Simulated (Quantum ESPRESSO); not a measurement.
**NdN: which magnetic order is lowest**

Wanted: the moments of NdN and the energy of each order that was tried.

Method: PBE with U = 7.5 eV on Nd f (atomic projectors); plane waves with SSSP 1.3 efficiency PBE potentials, no spin-orbit coupling, in Quantum ESPRESSO 7.5.

### 1. Set-up

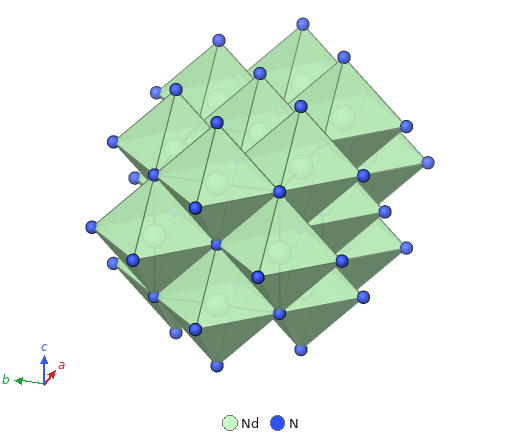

The starting structure, seen from a free direction (neodymium light green, nitrogen blue). 2×1×1 cells are drawn. This picture shows the conventional cell, with its axes. Some periodic images of atoms are drawn too.

The cell comes from the Crystallography Open Database.

### 2. Run 1 (ferro +)

The signs are those of the starting moments on the seeded atoms, the atoms that are given a moment.

pw.in

```
&CONTROL
  calculation = 'scf'
  prefix = 'pwscf'
  outdir = './tmp'
  pseudo_dir = './pseudo'
  disk_io = 'nowf'
  tprnfor = .true.
  tstress = .true.
/
&SYSTEM
  ibrav = 0
  nat = 2
  ntyp = 2
  ecutwfc = 60
  ecutrho = 480
  nbnd = 17
  occupations = 'smearing'
  smearing = 'mp'
  degauss = 0.00999582
  nspin = 2
  starting_magnetization(1) = 0.2143
  starting_magnetization(2) = 0
/
&ELECTRONS
  conv_thr = 4d-09
  electron_maxstep = 150
  mixing_beta = 0.3
/
ATOMIC_SPECIES
Nd    144.2420 Nd.paw.z_14.atompaw.wentzcovitch.v1.2.upf
N      14.0070 N.pbe-n-radius_5.UPF
CELL_PARAMETERS bohr
   0.0000000000    4.8490372358    4.8490372358
   4.8490372358    0.0000000000    4.8490372358
   4.8490372358    4.8490372358    0.0000000000
ATOMIC_POSITIONS crystal
Nd      0.5000000000    0.5000000000    0.5000000000
N       0.0000000000    0.0000000000    0.0000000000
K_POINTS automatic
8 8 8 0 0 0
HUBBARD {atomic}
U Nd-4f 7.5000
```

Started as:

```bash
$ OMP_NUM_THREADS=1 mpirun -n 2 pw.x -nk 2 -in pw.in > pw.out
```

What it wrote:

```text
Program PWSCF v.7.5 starts

     file Nd.paw.z_14.atompaw.wentzcovitch.v1.2.upf: wavefunction(s)  6S 0P 5D 0D 0F renormalized
     Message from routine setup:
     using ibrav=0 with symmetry is DISCOURAGED, use correct ibrav instead

     K-points division:     npool     =       2
     Subspace diagonalization in iterative solution of the eigenvalue problem:

     G-vector sticks info
     --------------------
     sticks:   dense  smooth     PW     G-vecs:    dense   smooth      PW
     Sum        1555     769    241                40533    14331    2421

     Using Slab Decomposition

     bravais-lattice index     =            0
     lattice parameter (alat)  =       6.8576  a.u.
     unit-cell volume          =     228.0324 (a.u.)^3
     number of atoms/cell      =            2
     number of atomic types    =            2
     number of electrons       =        19.00
     number of Kohn-Sham states=           17
     kinetic-energy cutoff     =      60.0000  Ry
     charge density cutoff     =     480.0000  Ry
     scf convergence threshold =      4.0E-09
     mixing beta               =       0.3000
     number of iterations used =            8  plain     mixing
     Exchange-correlation= PBE
                           (   1   4   3   4   0   0   0)
     Hubbard projectors: atomic
     Hubbard parameters of DFT+U (Dudarev formulation) in eV:
     U(Nd-4f) =  7.5000

     Internal variables: lda_plus_u =T, lda_plus_u_kind = 0

     Internal variables: orbital_resolved =F, hub_pot_fix =F, apply_U = F

     celldm(1)=   6.857574  celldm(2)=   0.000000  celldm(3)=   0.000000
     celldm(4)=   0.000000  celldm(5)=   0.000000  celldm(6)=   0.000000

     crystal axes: (cart. coord. in units of alat)
               a(1) = (   0.000000   0.707107   0.707107 )
               a(2) = (   0.707107   0.000000   0.707107 )
               a(3) = (   0.707107   0.707107   0.000000 )

     reciprocal axes: (cart. coord. in units 2 pi/alat)
               b(1) = ( -0.707107  0.707107  0.707107 )
               b(2) = (  0.707107 -0.707107  0.707107 )
               b(3) = (  0.707107  0.707107 -0.707107 )

     PseudoPot. # 1 for Nd read from file:
     Nd.paw.z_14.atompaw.wentzcovitch.v1.2.upf
     Pseudo is Projector augmented-wave + core cor, Zval = 14.0
     Generated using ATOMPAW code
     Shape of augmentation charge: BESSEL
     Using radial grid of 1105 points,  8 beta functions with:
                l(1) =   0
                l(2) =   0
                l(3) =   1
                l(4) =   1
                l(5) =   2
                l(6) =   2
                l(7) =   3
                l(8) =   3
     Q(r) pseudized with 0 coefficients

     PseudoPot. # 2 for N  read from file:
     N.pbe-n-radius_5.UPF
     Pseudo is Ultrasoft + core correction, Zval =  5.0
     Generated using "atomic" code by A. Dal Corso  v.5.1
     Using radial grid of 1085 points,  4 beta functions with:
                l(1) =   0
                l(2) =   0
                l(3) =   1
                l(4) =   1
     Q(r) pseudized with 0 coefficients

     atomic species   valence    mass     pseudopotential
     Nd               14.00   144.24200     Nd( 1.00)
     N                 5.00    14.00700     N ( 1.00)

     Starting magnetic structure
     atomic species   magnetization
     Nd              0.214
     N               0.000

     48 Sym. Ops., with inversion, found

   Cartesian axes

     site n.     atom                  positions (alat units)
         1        Nd     tau(   1) = (   0.7071068   0.7071068   0.7071068  )
         2        N      tau(   2) = (   0.0000000   0.0000000   0.0000000  )

     number of k points=    29  Methfessel-Paxton smearing, width (Ry)=  0.0100
                       cart. coord. in units 2pi/alat
        k(    1) = (   0.0000000   0.0000000   0.0000000), wk =   0.0019531
        k(    2) = (   0.0883883   0.0883883  -0.0883883), wk =   0.0156250
        k(    3) = (   0.1767767   0.1767767  -0.1767767), wk =   0.0156250
        k(    4) = (   0.2651650   0.2651650  -0.2651650), wk =   0.0156250
        k(    5) = (  -0.3535534  -0.3535534   0.3535534), wk =   0.0078125
        [... 24 further k-points ...]

     Dense  grid:    40533 G-vectors     FFT dimensions: (  48,  48,  48)

     Smooth grid:    14331 G-vectors     FFT dimensions: (  36,  36,  36)

     Generating pointlists ...
     new r_m :   0.2917 (alat units)  2.0002 (a.u.) for type    1
     new r_m :   0.2917 (alat units)  2.0002 (a.u.) for type    2

     Initial potential from superposition of free atoms

     starting charge      18.9938, renormalised to      19.0000

     STARTING HUBBARD OCCUPATIONS:

     =================== HUBBARD OCCUPATIONS ===================
     ------------------------ ATOM    1 ------------------------
     Tr[ns(  1)] (up, down, total) =   3.00000  0.00000  3.00000
     Atomic magnetic moment for atom   1 =   3.00000
     [... lines left out ...]
     Number of occupied Hubbard levels =    3.0000

     Atomic wfc used for Hubbard projectors are NOT orthogonalized

     Starting wfcs are   36 randomized atomic wfcs
     Checking if some PAW data can be deallocated...

     Self-consistent Calculation

     iteration #  1     ecut=    60.00 Ry     beta= 0.30
     Davidson diagonalization with overlap
     ethr =  1.00E-02,  avg # of iterations =  1.7

     =================== HUBBARD OCCUPATIONS ===================
     ------------------------ ATOM    1 ------------------------
     Tr[ns(  1)] (up, down, total) =   2.56357  0.04425  2.60782
     Atomic magnetic moment for atom   1 =   2.51932
     [... lines left out ...]
     Number of occupied Hubbard levels =    2.6078

     total energy              =    -556.88793755 Ry
     estimated scf accuracy    <       1.11379705 Ry

     total magnetization       =     2.78 Bohr mag/cell
     absolute magnetization    =     2.97 Bohr mag/cell

     iteration #  2     ecut=    60.00 Ry     beta= 0.30
     Davidson diagonalization with overlap
     ethr =  5.86E-03,  avg # of iterations =  2.1

     total energy              =    -556.75262947 Ry
     estimated scf accuracy    <       5.31604736 Ry

     total magnetization       =     6.03 Bohr mag/cell
     absolute magnetization    =     6.03 Bohr mag/cell

     iteration #  3     ecut=    60.00 Ry     beta= 0.30
     Davidson diagonalization with overlap
     ethr =  5.86E-03,  avg # of iterations =  1.1

     total energy              =    -557.41820244 Ry
     estimated scf accuracy    <       0.36201931 Ry

     total magnetization       =     2.97 Bohr mag/cell
     absolute magnetization    =     3.24 Bohr mag/cell

     [... further iterations left out ...]

     iteration # 13     ecut=    60.00 Ry     beta= 0.30
     Davidson diagonalization with overlap
     c_bands:  1 eigenvalues not converged
     ethr =  9.04E-09,  avg # of iterations =  4.2

     total energy              =    -557.71369271 Ry
     estimated scf accuracy    <       0.00000009 Ry

     total magnetization       =     3.00 Bohr mag/cell
     absolute magnetization    =     3.23 Bohr mag/cell

     iteration # 14     ecut=    60.00 Ry     beta= 0.30
     Davidson diagonalization with overlap
     ethr =  4.56E-10,  avg # of iterations =  5.1

     total energy              =    -557.71369277 Ry
     estimated scf accuracy    <       0.00000021 Ry

     total magnetization       =     3.00 Bohr mag/cell
     absolute magnetization    =     3.23 Bohr mag/cell

     iteration # 15     ecut=    60.00 Ry     beta= 0.30
     Davidson diagonalization with overlap
     ethr =  4.56E-10,  avg # of iterations =  2.9

     total energy              =    -557.71369281 Ry
     estimated scf accuracy    <       0.00000001 Ry

     total magnetization       =     3.00 Bohr mag/cell
     absolute magnetization    =     3.23 Bohr mag/cell

     iteration # 16     ecut=    60.00 Ry     beta= 0.30
     Davidson diagonalization with overlap
     ethr =  6.50E-11,  avg # of iterations =  3.8

     Magnetic moment per site  (integrated on atomic sphere of radius R)
     atom   1 (R=0.292)  charge= 10.2558  magn=  2.9388
     atom   2 (R=0.292)  charge=  5.4232  magn= -0.1134

     End of self-consistent calculation

     =================== HUBBARD OCCUPATIONS ===================
     ------------------------ ATOM    1 ------------------------
     Tr[ns(  1)] (up, down, total) =   3.04837  0.05767  3.10604
     Atomic magnetic moment for atom   1 =   2.99071
     [... lines left out ...]
     Number of occupied Hubbard levels =    3.1060

     [... lines left out ...]
     the Fermi energy is    13.0647 ev

!    total energy              =    -557.71369281 Ry
     estimated scf accuracy    <          2.9E-09 Ry
     smearing contrib. (-TS)   =       0.00000101 Ry
     internal energy E=F+TS    =    -557.71369382 Ry

     The total energy is F=E-TS. E is the sum of the following terms:
     one-electron contribution =     -10.22864495 Ry
     hartree contribution      =      22.01502982 Ry
     xc contribution           =     -19.58230823 Ry
     ewald contribution        =    -120.21119509 Ry
     Hubbard energy            =       0.03074606 Ry
     one-center paw contrib.   =    -429.73732145 Ry

     total magnetization       =     3.00 Bohr mag/cell
     absolute magnetization    =     3.23 Bohr mag/cell

     convergence has been achieved in  16 iterations

     Forces acting on atoms (cartesian axes, Ry/au):

     atom    1 type  1   force =     0.00000000    0.00000000    0.00000000
     atom    2 type  2   force =     0.00000000   -0.00000000   -0.00000000

     Total force =     0.000000     Total SCF correction =     0.000000

     Computing stress (Cartesian axis) and pressure

          total   stress  (Ry/bohr**3)                   (kbar)     P=       36.05
   0.00024509  -0.00000000   0.00000000           36.05       -0.00        0.00
  -0.00000000   0.00024509   0.00000000           -0.00       36.05        0.00
   0.00000000   0.00000000   0.00024509            0.00        0.00       36.05

=------------------------------------------------------------------------------=
   JOB DONE.
=------------------------------------------------------------------------------=
```

It took 68 s on 2 MPI ranks of Arm Neoverse V1, shared host; peak memory 0.57 GiB; 2.3 min of CPU time.

Spin moment in the atom's sphere by atom:

| atom | spin moment in the atom's sphere (μB) |
| --- | --- |
| Nd1 | 2.94 |
| N2 | -0.11 |

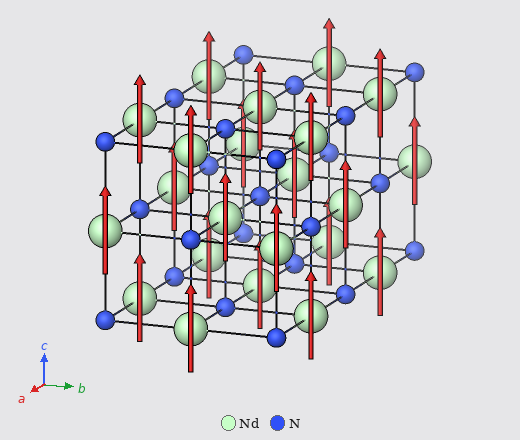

Spin moment in the atom's sphere as arrows, the longest 2.94 μB. Up and down stand for the sign. Arrows give size and sign along the axis of quantisation, drawn up and down the page. 2×1×1 conventional cells are drawn. Some periodic images of atoms are drawn too.

Read from the output:

| Property | Result |
| --- | --- |
| smearing term TS | -1.37e-5 eV |
| pressure | 3.606 GPa |
| magnetization | 2.998 μB |
| absolute magnetization | 3.229 μB |
| final state | ferromagnetic |

(Part 1 of 2 ends here.)

[Logs and program files are shortened in this print: banners, set-up blocks, solver, clock and traceback lines can be left out without a mark of their own.]

[Logs are printed without paths, hosts, clocks, repeated set-up lines and the standing remarks that a program may print on its own settings, such as how far it seeks lower states.]

[Hosts, paths, dates, database ids (printed as entryN), source tags and the programs' standing remarks are cut or masked in the printed files.]

[Where a cell is said to come from a database of computed structures, the database is the Materials Project.]
